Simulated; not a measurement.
# Band structure of SrGaSiH

SrGaSiH (space group P3m1, No. 156), a = 4.109 Å and c = 4.768 Å. The plot shows bands taken from an LDA calculation by the program (a plane-wave cutoff of 420 eV and 12 × 12 × 8 k-points). Dots are the computed points. Zero is the top of the valence band.

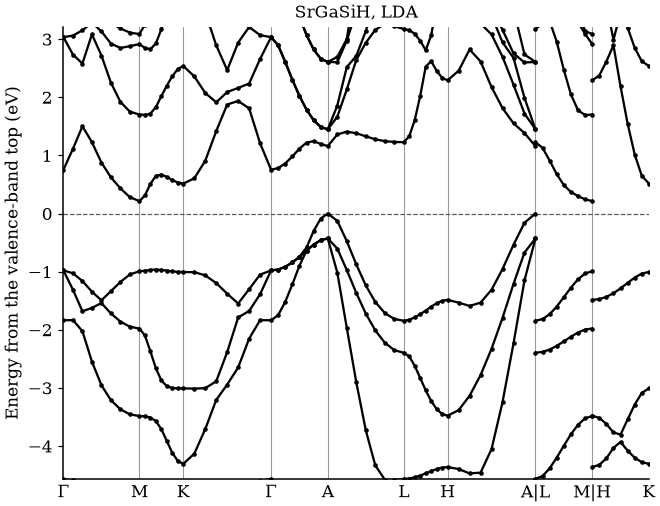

**Where on the path does the valence band peak?** At A.

**Where is the bottom of the conduction band?** At M.

**Is the gap on this path direct, and how large is it?** Indirect, 0.21 eV; the smallest vertical gap is 1.16 eV.

Gaps from LDA tend to fall short of measured ones, often by a third or more.

Wall times of the underlying runs (LDA, SrGaSiH, 4 atoms, k-mesh 12×12×8, cutoff 420 eV), all on 2 threads of Intel Xeon 6975P-C (Granite Rapids), shared host:

| run | dense mesh | wall time |
| --- | --- | --- |
| cell relaxation | – | 18 s |
| SCF, dense-mesh levels and bands, from a saved state | 18×18×12 | 15 s |
